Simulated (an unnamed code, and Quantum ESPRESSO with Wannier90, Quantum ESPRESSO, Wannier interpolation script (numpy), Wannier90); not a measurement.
# Do two codes agree on the Hall response of MgRh?

The same cell of MgRh goes through two programs. Which numbers are robust?

Calculated with the unnamed code, and Quantum ESPRESSO with Wannier90; PBE, plane waves, spinors with spin–orbit coupling; Wannier interpolation.

### Step 1. The structure

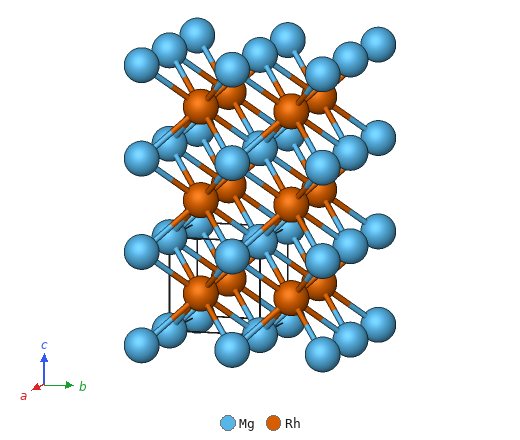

The starting structure, seen slightly off an axis (magnesium blue, rhodium orange). 2×2×3 cells are drawn. Some periodic images of atoms are drawn too.

The cell is taken from the Crystallography Open Database. 

### Step 2. The state with spin–orbit coupling, the unnamed code

A spin Hall current needs spin–orbit coupling here, so the states are spinors from the start. The run fixes the density and the energy scale for the windows of the Wannier step. A path through the zone is solved too, as a test for the model.

Input file input.yaml:

```yaml
crystal:
  lattice:
    - [3.0992, 0.0, 0.0]
    - [0.0, 3.0992, 0.0]
    - [0.0, 0.0, 3.0992]
  atoms:
    - { symbol: Mg, position: [0.0, 0.0, 0.0] }
    - { symbol: Rh, position: [0.5, 0.5, 0.5] }
kpoints:
  mp_grid: { grid: [7, 7, 7] }
  band_path:
    path:
      - [0.0, 0.0, 0.0]
      - [0.0, 0.5, 0.0]
      - [0.5, 0.5, 0.0]
      - [0.0, 0.0, 0.0]
      - [0.5, 0.5, 0.5]
      - [0.0, 0.5, 0.0]
    npoints: 15
scf:
  occupations: { method: fermi_dirac, width: 0.05 }
  n_extra_bands: 17
  max_iter: 120
hamiltonian:
  xc: pbe
magnetization:
  noncollinear: true
  spin_orbit: true
output:
  write_bands: true
  eigenvalues: true
checkpoint:
  write: ck
```

Launch:

```
$ dft run input.yaml --threads 2 --pin off --max-ram 6144MiB --backend cpu --events-out ev --progress --plain --runs-dir out
```

Numbers of over 12 decimals in the logs are rounded to 6 here.

Log:

```text
scf.n_extra_bands = 17 over 27 filled bands (N_el = 27.0): the run solves 44 bands
Engine: dft, aarch64-unknown-linux-gnu
Pseudopotentials: kind: paw_fr
Pseudopotential: Mg, paw_fr, valence charge 10, recommended cutoff 420 eV (normal), Mg.paw#standard-fr
Pseudopotential: Rh, paw_fr, valence charge 17, recommended cutoff 420 eV (normal), Rh.paw#standard-fr
Functional definition: PBE
[...]
k-point 0: bands = [... 23 lower, 13.6164, 13.6164, 13.6164, 13.8642, 13.8642, 22.0247, 22.0247, 22.3634, ... 13 higher]
  k-point 1: bands = [... 23 lower, 13.3945, 13.4973, 13.4973, 13.7824, 13.7824, 20.2389, 20.2389, 22.6526, ... 13 higher]
  k-point 2: bands = [... 23 lower, 12.9497, 13.0847, 13.0847, 13.8019, 13.8019, 17.5776, 17.5776, 23.9048, ... 13 higher]
  k-point 19: bands = [... 23 lower, 14.2672, 14.3088, 14.3088, 17.0279, 17.0279, 18.6735, 18.6735, 18.9095, ... 13 higher]
[key lines of the parts left out:]
SCF converged after 8 iterations
Magnetization: |M| = 0.0000 μB,  M = (+0.0000, +0.0000, +0.0000) μB
Free energy (F): -8329.397033 eV
Fermi energy:    14.058400 eV
```

Elapsed: 14 s, on 2 threads of Arm Neoverse N1, shared host; peak memory 0.4 GiB; 28 s of CPU time.

Read from the output:

- Fermi energy: 14.06 eV

The run, held to time reversal, converged; its Fermi energy lies at 14.06 eV on this program's zero.

### Step 3. The Wannier set

The dense sums are done on a tight-binding model made from this coarse mesh. The frozen window covers the Fermi energy, where the model has to be best; the outer window reaches high to give the trial orbitals states to project on.

Trial orbitals: Mg 3s, Mg 3p, Rh 5s, Rh 5p and Rh 4d (26 spinor functions). The windows are counted from the Fermi energy of the run before: outer to 41.1 eV above it, frozen to 3.0 eV.

input.yaml, the sections that differ from step 2:

```yaml
kpoints:
  mp_grid: { grid: [7, 7, 7] }
checkpoint:
  read: ck
output:
  wannier:
    kmesh: [5, 5, 5]
    projections:
      - { species: Mg, l: s, shell: 3 }
      - { species: Mg, l: p, shell: 3 }
      - { species: Rh, l: s, shell: 5 }
      - { species: Rh, l: p, shell: 5 }
      - { species: Rh, l: d, shell: 4 }
    seedname: w
    disentanglement: { window: [6.79, 55.17], frozen_window: [6.79, 17.06] }
# crystal, scf, hamiltonian, magnetization: as in step 2
```

Log:

```text
Mg: the file doesn't list 3p, so it is added from the neutral free atom; the dataset's partial waves leave at most 1.8e-2 of an orbital's norm unspanned inside its sphere
Rh: the file doesn't list 5p, so it is added from the neutral free atom; the dataset's partial waves leave at most 1.1e-4 of an orbital's norm unspanned inside its sphere
[...]
Crystal: 2 atoms, lattice volume = 29.768 Å³
[...]
k-point 0: bands = [... 23 lower, 13.6165, 13.6165, 13.6165, 13.8643, 13.8643, 22.0247, 22.0247, 22.3634, ... 13 higher]
  k-point 1: bands = [... 23 lower, 13.3946, 13.4973, 13.4973, 13.7825, 13.7825, 20.2389, 20.2389, 22.6526, ... 13 higher]
  k-point 2: bands = [... 23 lower, 12.9498, 13.0848, 13.0848, 13.8019, 13.8019, 17.5776, 17.5776, 23.9048, ... 13 higher]
  k-point 19: bands = [... 23 lower, 14.2673, 14.3089, 14.3089, 17.0279, 17.0279, 18.6735, 18.6735, 18.9096, ... 13 higher]
[key lines of the parts left out:]
SCF converged after 3 iterations
Magnetization: |M| = 0.0000 μB,  M = (+0.0000, +0.0000, +0.0000) μB
Free energy (F): -8329.397034 eV
Fermi energy:    14.058448 eV
```

Run time: 31 s. Hardware: 2 threads; peak memory 0.71 GiB.

The run warns that some states missed the solver's threshold; the test on the path below shows whether that reached the model.

The run wrote the overlaps, projections and energies for the next step.

### Step 4. Interpolation on dense meshes

The spin Berry curvature peaks sharply where spin–orbit coupling splits states near the Fermi energy, so the sum is repeated on finer meshes, and a temperature smooths the occupation step.

A script picks the subspace from the projections, lowers the spread by a short descent, and takes spin and orbital operators from the orthonormalised projections. Pairs of states closer than 0.02 eV are damped in the spin and orbital sums (the key broadening serves the optics alone). Meshes are rounded to multiples of the Wannier mesh, and the results are averaged over the point group, which imposes its zeros and equalities. The tops of the windows are set anew from the energies on the Wannier mesh. The key l_leaves_out drops the listed p shells from the orbital operator. 

Input file berry.in:

```
seed = w
model = projections
fermi_energy = 14.05840
temperature = 100
threads = 2
electrons = 11
meshes = 30 30 30  70 70 70  100 100 100
reduce_mesh = true
outer_window = 6.79 54.61
frozen_window = 6.79 17.06
subspace_iterations = 15
spread_steps = 150
start = atomic
l_leaves_out = 2 4  # p shells of the metals
broadening = 0.1
bands_file = bands.tsv
path = 0 0 0  0 0.5 0  0.5 0.5 0  0 0 0  0.5 0.5 0.5  0 0.5 0
check_window = 1.5
```

Launch:

```
$ python berry.py berry.in
```

Log:

```text
Wannier interpolation of Berry-phase quantities

 bands 78, functions 26, k-points 125 (5 5 5), neighbours 6
 states in the outer window: 54 to 60; frozen: 12 to 14
 subspace: Omega_I = 21.9383 A^2 after 15 iterations; least singular value of the projections 4.71e-02; spread descent 47 steps; share on the trial orbitals 0.9850
 total spread 35.9767 A^2
   n      centre (A)                     spread (A^2)
   1    0.0000    0.0000    0.0000     1.5108
   2    0.0000    0.0000    0.0000     1.5108
   3    0.0000    0.0000    0.0000     1.6541
   4    0.0000    0.0000    0.0000     1.6541
   5    0.0000    0.0000    0.0000     1.6542
   6    0.0000    0.0000    0.0000     1.6542
[...]
sums are averaged over 96 operations of the point group (48 with time reversal)
 Fermi level of the model for 11 electrons at 100 K: 13.8953 eV (-163 meV from the typed one)

 bands on the path within 1.5 eV of the Fermi level: miss against the run's own, r.m.s. 16.0 meV, largest 88 meV (926 levels)
 model ready after 22 s

 anomalous Hall conductivity at the Fermi level (S/cm)
   mesh            T = 0: yz          zx          xy    |  T: yz          zx          xy       seconds   points summed
   30   30   30          0.0         0.0         0.0  |         0.0         0.0         0.0      30.0     27000
   70   70   70          0.0         0.0         0.0  |         0.0         0.0         0.0      16.9     15000
  100  100  100          0.0         0.0         0.0  |         0.0         0.0         0.0      39.8     35750
 mesh 30 30 30: spin Hall z:xy x:yz y:zx     126.5     126.5     126.5; orbital     156.7     156.7     156.7; Nernst   0.000   0.000   0.000
 mesh 70 70 70: spin Hall z:xy x:yz y:zx     128.4     128.4     128.4; orbital     157.1     157.1     157.1; Nernst   0.000   0.000   0.000
 mesh 100 100 100: spin Hall z:xy x:yz y:zx     127.8     127.8     127.8; orbital     156.0     156.0     156.0; Nernst   0.000   0.000   0.000
 largest part removed by the averaging on the shifted mesh 30 30 30 (noise of model and mesh): ahc 0, shc 1, ohc 7

 at the Fermi level, T = 100 K: states below 10.999, density of states 0.962 /eV a cell
[...]
plasma energies xx yy zz (eV):    6.977    6.977    6.977
[...]
spin Hall conductivity ((hbar/e) S/cm); rows current, columns field
   x         0.0        0.0        0.0
             0.0        0.0      127.8
             0.0     -127.8        0.0
   y         0.0        0.0     -127.8
             0.0        0.0        0.0
           127.8        0.0        0.0
   z         0.0      127.8        0.0
          -127.8        0.0        0.0
             0.0        0.0        0.0
 orbital (atom-centred) Hall conductivity ((hbar/e) S/cm); rows current, columns field
   x         0.0        0.0        0.0
             0.0        0.0      156.0
             0.0     -156.0        0.0
   y         0.0        0.0     -156.0
             0.0        0.0        0.0
           156.0        0.0        0.0
   z         0.0      156.0        0.0
          -156.0        0.0        0.0
             0.0        0.0        0.0
[...]
done after 109 s
```

Elapsed: 1.8 min, on 2 threads; peak memory 0.4 GiB.

Counting electrons on the dense mesh moves the Fermi energy by -163 meV from the typed one; the mesh and smearing of the self-consistent run and the miss of the model all enter. All sums of the script use the moved value.

The model follows the run's bands within 1.5 eV of the Fermi energy to 16 meV r.m.s. and 88 meV at worst, inside the 50 and 400 meV that were set as limits.

On the meshes from coarse to fine the spin Hall component z:xy at 100 K reads 126, 128 and 128 (hbar/e) S/cm. The last step changes it by under 1 %, so at the Fermi energy the sum has settled for this model.

T = 100 K, mesh [100, 100, 100]. The spin Hall conductivity, z:xy = x:yz = y:zx by shift of the Fermi energy, zero at the neutral filling:

```csv
shift of the Fermi energy (eV),"spin Hall conductivity, z:xy = x:yz = y:zx ((hbar/e) S/cm)"
-1.4,-318
-1.2,139
-1.0,960
-0.8,690
-0.6,294
-0.4,362
-0.2,188
0.0,128
0.2,105
0.4,92.2
0.6,101
0.8,78.3
1.0,-8.8
1.2,-8.50
1.4,-9.50
```

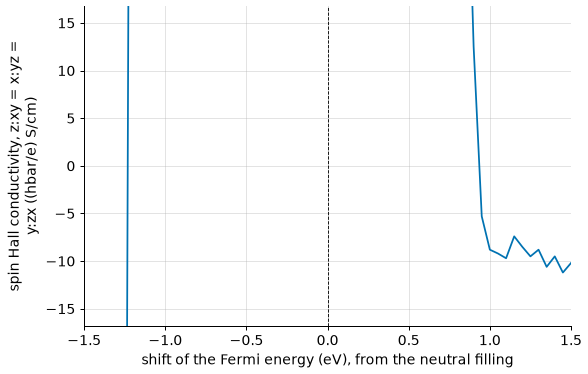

Spin Hall conductivity, z:xy = x:yz = y:zx against shift of the Fermi energy.

### Step 5. Self-consistent run, Quantum ESPRESSO

The second program starts from the same cell.

Input file scf.in:

```
&control
  calculation = 'scf', prefix = 'w', outdir = './tmp', pseudo_dir = './pseudo'
/
&system
  ibrav = 0, nat = 2, ntyp = 2
  ecutwfc = 75
  occupations = 'smearing', smearing = 'fd', degauss = 0.003675
  nbnd = 45
  noncolin = .true., lspinorb = .true.
/
&electrons
  conv_thr = 1e-09, mixing_beta = 0.4, mixing_mode = 'plain', electron_maxstep = 100
/
CELL_PARAMETERS angstrom
 3.09920000 0.00000000 0.00000000
 0.00000000 3.09920000 0.00000000
 0.00000000 0.00000000 3.09920000
ATOMIC_SPECIES
 Mg 1.0 Mg.upf
 Rh 1.0 Rh.upf
ATOMIC_POSITIONS crystal
 Mg 0.00000000 0.00000000 0.00000000
 Rh 0.50000000 0.50000000 0.50000000
K_POINTS automatic
 7 7 7 0 0 0
```

Launch:

```
$ OMP_NUM_THREADS=1 mpirun -n 2 pw.x -nk 2 -in scf.in > scf.out
```

Log:

```text
[excerpt: banner, timings and solver notes left out]
Program PWSCF v.7.5 starts
     bravais-lattice index     =            0
     lattice parameter (alat)  =       5.8566  a.u.
     unit-cell volume          =     200.8840 (a.u.)^3
     number of atoms/cell      =            2
     number of atomic types    =            2
     number of electrons       =        27.00
     number of Kohn-Sham states=           45
[...]
Called by electrons:
     Called by c_bands:
     Called by *egterg:
     Called by h_psi:
     General routines
     Parallel routines
=------------------------------------------------------------------------------=
   JOB DONE.
=------------------------------------------------------------------------------=
=------------------------------------------------------------------------------=
   JOB DONE.
=------------------------------------------------------------------------------=
[key lines of the parts left out:]
!    total energy              =    -353.40987654 Ry
the Fermi energy is    14.1506 ev
convergence has been achieved in   8 iterations
```

Read from the output:

* Fermi energy: 14.15 eV

The run, held to time reversal, converged; its Fermi energy lies at 14.15 eV on this program's zero.

### Step 6. States on the Wannier mesh

This interface needs every point of a uniform mesh, without symmetry, and many empty states for the outer window.

Input file nscf.in:

```
&control
  calculation = 'nscf', prefix = 'w', outdir = './tmp', pseudo_dir = './pseudo', verbosity = 'low'
/
&system
  ibrav = 0, nat = 2, ntyp = 2
  ecutwfc = 75
  occupations = 'smearing', smearing = 'fd', degauss = 0.003675
  nbnd = 70
  noncolin = .true., lspinorb = .true.
  nosym = .true., noinv = .true.
/
&electrons
  conv_thr = 1e-09, mixing_beta = 0.4, mixing_mode = 'plain', electron_maxstep = 100, diago_full_acc = .true.
/
CELL_PARAMETERS angstrom
 3.09920000 0.00000000 0.00000000
 0.00000000 3.09920000 0.00000000
 0.00000000 0.00000000 3.09920000
ATOMIC_SPECIES
 Mg 1.0 Mg.upf
 Rh 1.0 Rh.upf
ATOMIC_POSITIONS crystal
 Mg 0.00000000 0.00000000 0.00000000
 Rh 0.50000000 0.50000000 0.50000000
K_POINTS crystal
125
 0.0000000000 0.0000000000 0.0000000000 0.00800000
 0.0000000000 0.0000000000 0.2000000000 0.00800000
 0.0000000000 0.0000000000 0.4000000000 0.00800000
 ... (the rest of the uniform mesh)
```

Launch:

```
$ OMP_NUM_THREADS=1 mpirun -n 2 pw.x -nk 2 -in nscf.in > nscf.out
```

Log:

```text
[excerpt: banner, timings and solver notes left out]
[banner, memory and clock lines left out]
     bravais-lattice index     =            0
     lattice parameter (alat)  =       5.8566  a.u.
     unit-cell volume          =     200.8840 (a.u.)^3
     number of atoms/cell      =            2
     number of atomic types    =            2
     number of electrons       =        27.00
     number of Kohn-Sham states=           70
     kinetic-energy cutoff     =      75.0000  Ry
     charge density cutoff     =     300.0000  Ry
[...]
Dense  grid:    17557 G-vectors     FFT dimensions: (  36,  36,  36)
     The potential is recalculated from file :
     ./tmp/w.save/charge-density
     Starting wfcs are   30 randomized atomic wfcs +   40 random wfcs
     Band Structure Calculation
     End of band structure calculation
     Number of k-points >= 100: set verbosity='high' to print the bands.
     the Fermi energy is    13.9628 ev
     (compare with:    14.1506 eV, computed in scf)
     XML data file, pseudopotentials, collected wavefunctions
```

### Step 7. The interface to Wannier90

Overlaps between neighbouring points give spreads and the position operator; the spin matrices serve the spin current.

Input file pw2wan.in:

```
&inputpp
  outdir = './tmp', prefix = 'w', seedname = 'w'
  write_mmn = .true., write_amn = .true., write_spn = .true., spn_formatted = .true.
/
```

Launch:

```
$ OMP_NUM_THREADS=1 mpirun -n 2 pw2wannier90.x -in pw2wan.in > pw2wannier90.out
```

Log:

```text
[excerpt: banner, timings and solver notes left out]
[banner, memory and clock lines left out]
     Reading nscf_save data
     ./tmp/w.save/
     IMPORTANT: XC functional enforced from input :
     Exchange-correlation= PBE
                           (   1   4   3   4   0   0   0)
     Any further DFT definition will be discarded
     Please, verify this is what you really want
     Reading collected, re-writing distributed wavefunctions
      Spin CASE ( non-collinear )
  Wannier mode is: standalone
  -----------------
  *** Reading nnkp
  -----------------
[...]
0.000000    0.000000    0.000000  1  1  1    1.000000
[... cut ...]
  *** Compute  A projections
  Number of local k points =      125
  AMN calculated
  ---------------
  *** Compute  M
  ---------------
  Number of local k points =      125
  MMN calculated
  ------------------
  *** Compute  Spin
  ------------------
  Number of local k points =      125
  SPIN calculated
  *** Orbital terms are not computed
  *** SHC terms are not computed
  ----------------
  *** Write bands
  ----------------
  *** Plot info is not printed
  *** Parity info is not printed
  ------------
  *** Stop pp
  ------------
     Internal routines:
     Internal routines:
```

### Step 8. Wannier90

Wannier90 first disentangles the subspace, then fixes the gauge.

Input file w.win:

```
num_wann = 26
num_bands = 54
exclude_bands = 1-16
dis_win_max = 49.46
dis_froz_max = 17.15
dis_num_iter = 200
dis_conv_tol = 1e-7
dis_mix_ratio = 0.8
num_iter = 200
conv_tol = 1e-6
conv_window = 4
num_print_cycles = 50
guiding_centres = true
spinors = true
spn_formatted = true
write_u_matrices = true
begin projections
f=0.000000,0.000000,0.000000:s;p
f=0.500000,0.500000,0.500000:s;p;d
end projections
begin unit_cell_cart
ang
 3.09920000 0.00000000 0.00000000
 0.00000000 3.09920000 0.00000000
 0.00000000 0.00000000 3.09920000
end unit_cell_cart
begin atoms_frac
Mg 0.00000000 0.00000000 0.00000000
Rh 0.50000000 0.50000000 0.50000000
end atoms_frac
mp_grid = 5 5 5
begin kpoints
 0.0000000000 0.0000000000 0.0000000000
 0.0000000000 0.0000000000 0.2000000000
 0.0000000000 0.0000000000 0.4000000000
 ... (the rest of the uniform mesh)
end kpoints
```

Launch:

```
$ OMP_NUM_THREADS=1 mpirun -n 2 wannier90.x w > wannier90.out
```

Log:

```text
[excerpt: banners, tables of k-points and intermediate centres left out]
                                    SYSTEM
                                    ------
                              Lattice Vectors (Ang)
                    a_1     3.099200   0.000000   0.000000
                    a_2     0.000000   3.099200   0.000000
                    a_3     0.000000   0.000000   3.099200
                   Unit Cell Volume:      29.76794  (Ang^3)
                        Reciprocal-Space Vectors (Ang^-1)
                    b_1     2.027357   0.000000   0.000000
[...]
 All done: wannier90 exiting
```

This step gave:

| Property | Result |
| --- | --- |
| gauge-invariant spread | 24.21 Å² |
| diagonal spread | 0.01265 Å² |
| off-diagonal spread | 6.703 Å² |
| total spread | 30.92 Å² |

Interpolated by postw90 (geninterp) along a path through the zone, the model misses the run's bands near the Fermi energy by 21 meV r.m.s. (106 meV at most).

(Continued in part 2 of 2.)

[Logs and program files are shortened in this print: banners, set-up blocks, solver, clock and traceback lines can be left out without a mark of their own.]

[Logs are printed without paths, hosts, clocks, repeated set-up lines and the standing remarks that a program may print on its own settings, such as how far it seeks lower states.]

[Hosts, paths, dates, database ids (printed as entryN), source tags and the programs' standing remarks are cut or masked in the printed files.]

[Where a cell is said to come from a database of computed structures, the database is the Materials Project.]

[Lattice constants of own cells that a recipe calls measured were typed without a cited source.]
